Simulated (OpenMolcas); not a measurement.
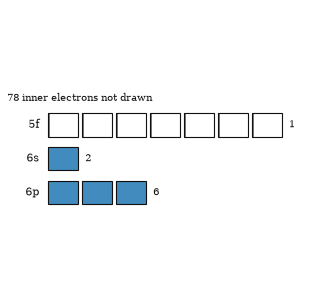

*The outer shells of the leading configuration of the lowest level: a box for each of the 2l + 1 orbitals, shaded by the share of the shell that is filled, with the electron count at the right.*

# Multiconfigurational calculation, with input and output: Pa⁴⁺

Pa⁴⁺, among 6 point charges of −1 e at 2.29 Å, trigonal antiprism (D3d), axial distortion 0.94, whose field is part of the energies. Computed at this level: state-averaged CASSCF, active space 1 electron in the shell 5f, basis ANO-RCC-VDZP, DKH2 scalar Hamiltonian, spin-orbit coupling by RASSI with atomic mean-field integrals (OpenMolcas).

**Summary**

```
                                 quantity                      value
                                  outcome                  converged
      energy of the lowest spin-free term       −27180.98204 hartree
    energy of the lowest spin-orbit level       −27180.99616 hartree
largest spread among components of a term                   0.0 cm⁻¹
                                 hardware  1 CPU thread, shared host
                                wall time                      2.6 s
```

**Notes**

To bear in mind: point charges have no covalency.

**The input**
```
&GATEWAY
Coord
1

Pa 0.0 0.0 0.0
Basis=ANO-RCC-VDZP
Group=XYZ
NoMove
AngMom=0.0 0.0 0.0
AMFI
XField
3 Angstrom 0
0.000000 1.790965 1.427076 -1.000000
1.551021 -0.895482 1.427076 -1.000000
1.551021 0.895482 -1.427076 -1.000000
&SEWARD
&RASSCF
FileOrb=start.orb
Symmetry=2
Spin=2
nActEl=1 0 0
Inactive=21 22
Ras2=0 7
CIRoot=7 7 1
SDav=7
CIMx=300
Iter=120 100
PrWF=0.3
OrbListing=Nothing
MaxOrb=0
>>> COPY $Project.JobIph JOB001
&RASSI
NrOfJobIphs=1 7
1 2 3 4 5 6 7
IphNames
JOB001
EJob
SpinOrbit
DIPRint=1.0
SOCoupling=1000.0
Subsets=2
Property=9
'ANGMOM' 1 'ANGMOM' 2 'ANGMOM' 3 'MLTPL  1' 1 'MLTPL  1' 2 'MLTPL  1' 3
'AMFI' 1 'AMFI' 2 'AMFI' 3
SOProperty=3
'ANGMOM' 1 'ANGMOM' 2 'ANGMOM' 3
```

The file start.orb holds starting orbitals from an earlier step. A driver script formed the levels outside the program, from RASSI's spin-orbit matrix and the active-space energies, averaged over the components of each term or state.

Run as:
```bash
OMP_NUM_THREADS=1 MOLCAS_MEM=2252 MOLCAS_PROJECT=a pymolcas a.inp > a.log  # once for each step of the input, in one work folder
```

**Output (extracts)**
```
--- SEWARD ---
Basis set label: PA.ANO-RCC...8S7P5D3F1G.

      Electronic valence basis set:
      ------------------
      Associated Effective Charge  91.000000 au
      Associated Actual Charge     91.000000 au
      Nuclear Model: Point charge

      Shell  nPrim  nBasis  Cartesian Spherical Contaminant
         s      27       8        X
         p      24       7        X
         d      18       5                 X
         f      14       3                 X
         g       6       1                 X
                  Relativistic Douglas-Kroll-Hess integrals:
                    - DKH order of Hamiltonian: 2
                    - DKH order of Properties : 0
                  Atomic mean-field integrals
--- RASSCF ---
Wave function specifications:
      -----------------------------

      Number of closed shell electrons          86
      Number of electrons in active shells       1
      Max number of holes in RAS1 space          0
      Max nr of electrons in RAS3 space          0
      Number of inactive orbitals               43
      Number of active orbitals                  7
      Number of secondary orbitals              34
      Spin quantum number                      0.5
      State symmetry                             2
Orbital specifications:
      -----------------------

      Symmetry species                           1   2
                                                ag  au
      Frozen orbitals                            0   0
      Inactive orbitals                         21  22
      Active orbitals                            0   7
      RAS1 orbitals                              0   0
      RAS2 orbitals                              0   7
      RAS3 orbitals                              0   0
      Secondary orbitals                        21  13
      Deleted orbitals                           0   0
      Number of basis functions                 42  42
      Number of CSFs                             7
      Number of root(s) required                 7
      Iter CI   SX   CI       RASSCF       Energy    max ROT     max BLB   max BLB  Level Ln srch  Step   QN
          iter iter root      energy       change     param      element    value   shift minimum  type update
 Nr of preliminary CI iterations:   1
      Total energies have been shifted. Add               -27000.00 au
        1   1    8    0  -180.88284496    0.00E+00  -1.53E-01*  22  32 2  2.15E-01*  0.21   0.00    SX    NO
        2   1    7    0  -180.97050676   -8.77E-02*  2.25E-02   18  31 1  5.72E-02*  0.35   0.00    SX    NO
        3   1    7    0  -180.97440341   -3.90E-03*  3.75E-03   22  32 2  1.35E-02*  0.33   0.00    SX    NO
        4   1    6    0  -180.97464664   -2.43E-04*  1.48E-03   22  32 2  2.82E-03*  0.33   0.00    SX    NO
        5   1    6    0  -180.97466673   -2.01E-05*  4.62E-04   22  32 2  1.16E-03*  0.33   1.19    QN   YES
        6   1    5    0  -180.97466947   -2.73E-06* -1.09E-04   20  24 2 -2.41E-04*  0.33   1.12    QN   YES
        7   1    4    0  -180.97466962   -1.55E-07* -4.98E-05   22  32 2 -9.18E-05   0.33   1.46    LS   YES
        8   1    4    0  -180.97466964   -1.70E-08* -3.39E-05   22  32 2 -1.12E-04*  0.33   1.00    QN   YES
        9   1    4    0  -180.97466965   -1.26E-08* -9.08E-06   22  32 2 -2.38E-05   0.33   1.25    QN   YES
       10   1    3    0  -180.97466965   -4.73E-10   6.26E-07   22  26 2 -1.68E-06   0.33   1.05    QN   YES
      Convergence after 10 iterations
       11   1    3    0  -180.97466965   -3.27E-11   6.26E-07   22  26 2 -6.73E-07   0.33   1.05    QN   YES
      Natural orbitals and occupation numbers for root  1
      sym 2:   1.000000  -0.000000  -0.000000   0.000000   0.000000  -0.000000   0.000000
      Natural orbitals and occupation numbers for root  2
      sym 2:  -0.000000   0.000000  -0.000000   0.000000  -0.000000   0.000000   1.000000
      Natural orbitals and occupation numbers for root  3
      sym 2:  -0.000000   0.000000  -0.000000  -0.000000   0.000000   1.000000   0.000000
::    RASSCF root number  1 Total energy: -27180.98203913
::    RASSCF root number  2 Total energy: -27180.97953542
::    RASSCF root number  3 Total energy: -27180.97501939
::    RASSCF root number  4 Total energy: -27180.97501939
::    RASSCF root number  5 Total energy: -27180.97133442
::    RASSCF root number  6 Total energy: -27180.96986990
::    RASSCF root number  7 Total energy: -27180.96986990
--- RASSI ---
SPIN-FREE ENERGIES:
  (Shifted by EMIN (a.u.) =     -27180.9820391303)

 SF State       Relative EMIN(au)   Rel lowest level(eV)    D:o, cm**(-1)      L_eff

     1             0.0000000000        0.0000000000              0.0000         3.0
     2             0.0025037067        0.0681293299            549.5001         3.0
     3             0.0070197388        0.1910168241           1540.6546         3.0
     4             0.0070197436        0.1910169540           1540.6556         3.0
     5             0.0107047055        0.2912898760           2349.4113         3.0
     6             0.0121692296        0.3311416081           2670.8372         3.0
     7             0.0121692341        0.3311417305           2670.8382         3.0
     Dipole printing threshold changed to   1.00000000E+00
Eigenvalues of complex Hamiltonian:
   -----------------------------------
  (Shifted by EMIN (a.u.) =     -27180.9820391303)

 SO State       Relative EMIN(au)   Rel lowest level(eV)    D:o, cm**(-1)     J-value

     1            -0.0141211486        0.0000000000              0.0000         1.5
     2            -0.0141211486        0.0000000000              0.0000         1.5
     3            -0.0075375150        0.1791497979           1444.9406         2.2
     4            -0.0075375150        0.1791497979           1444.9406         2.2
     5            -0.0068852719        0.1968982362           1588.0914         2.1
     6            -0.0068852719        0.1968982362           1588.0914         2.1
     7             0.0142133028        0.7710197030           6218.6933         2.0
     8             0.0142133028        0.7710197030           6218.6933         2.0
     9             0.0198413581        0.9241668893           7453.9087         2.9
    10             0.0198413581        0.9241668893           7453.9087         2.9
    11             0.0219262446        0.9808995396           7911.4883         3.2
    12             0.0219262446        0.9808995396           7911.4883         3.2
    13             0.0241493883        1.0413943626           8399.4120         2.9
    14             0.0241493883        1.0413943626           8399.4120         2.9
Weights of the five most important spin-orbit-free states for each spin-orbit state.

 SO State  Total energy (au)           Spin-free states, spin, and weights
 -------------------------------------------------------------------------------------------------------
    1        -0.014121       1 0.5  0.4936    2 0.5  0.3374    3 0.5  0.0796    4 0.5  0.0796    5 0.5  0.0045
    2        -0.014121       1 0.5  0.4936    2 0.5  0.3374    3 0.5  0.0796    4 0.5  0.0796    5 0.5  0.0045
    3        -0.007538       5 0.5  0.3735    2 0.5  0.1390    3 0.5  0.1296    4 0.5  0.1295    6 0.5  0.1063
    4        -0.007538       5 0.5  0.3735    2 0.5  0.1390    3 0.5  0.1296    4 0.5  0.1295    6 0.5  0.1063
    5        -0.006885       4 0.5  0.2516    3 0.5  0.2516    7 0.5  0.2484    6 0.5  0.2484    5 0.5  0.0000
    6        -0.006885       4 0.5  0.2516    3 0.5  0.2516    7 0.5  0.2484    6 0.5  0.2484    5 0.5  0.0000
    7         0.014213       1 0.5  0.4700    2 0.5  0.3703    3 0.5  0.0656    4 0.5  0.0656    5 0.5  0.0202
    8         0.014213       1 0.5  0.4700    2 0.5  0.3703    3 0.5  0.0656    4 0.5  0.0656    5 0.5  0.0202
    9         0.019841       5 0.5  0.2875    3 0.5  0.2244    4 0.5  0.2244    2 0.5  0.1508    7 0.5  0.0463
   10         0.019841       5 0.5  0.2875    3 0.5  0.2244    4 0.5  0.2244    2 0.5  0.1508    7 0.5  0.0463
   11         0.021926       6 0.5  0.2516    7 0.5  0.2516    4 0.5  0.2484    3 0.5  0.2484    5 0.5  0.0000
   12         0.021926       6 0.5  0.2516    7 0.5  0.2516    4 0.5  0.2484    3 0.5  0.2484    5 0.5  0.0000
```

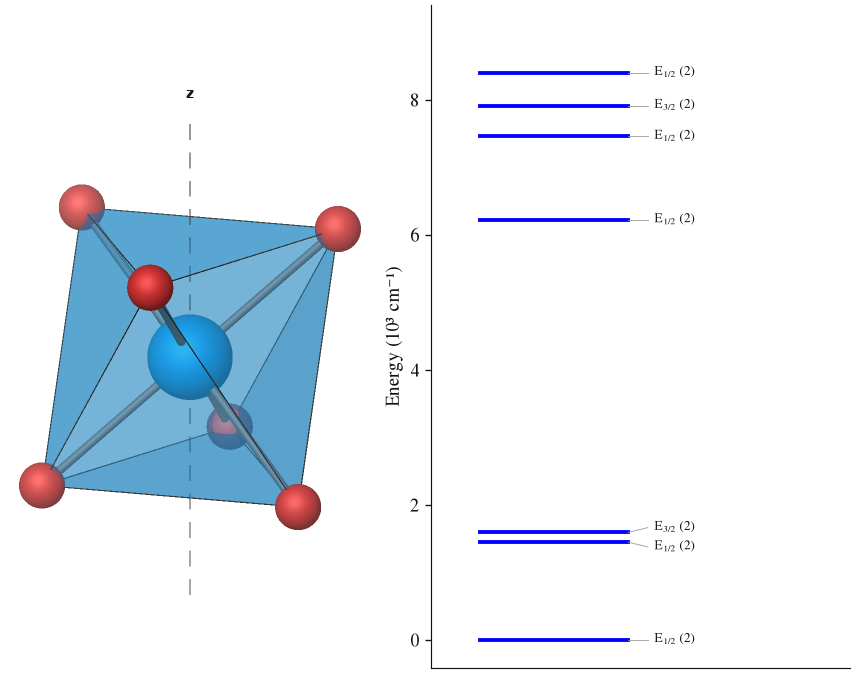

*Pa⁴⁺ (5f) among 6 point charges of −1 e at 2.29 Å, arranged as: trigonal antiprism (D3d), axial distortion 0.94, with its levels. Labels give the representation in O, Td, D4 or D3 as the site allows (double group for half-integer spin) where it could be assigned and, in brackets, the degeneracy; spin-free states, where drawn, share the zero of the spin-orbit levels.*

The ground level is E₁/₂, a Kramers doublet, 100 % from states of spin multiplicity 2, effective J = 2.51, with |mJ| = 5/2 the largest share (80 %). Its principal g values are 0.40, 0.40 and 3.13, easy-axis. The next level lies at 1,440 cm⁻¹ (E₁/₂). The lowest J multiplet spreads over 1,590 cm⁻¹.
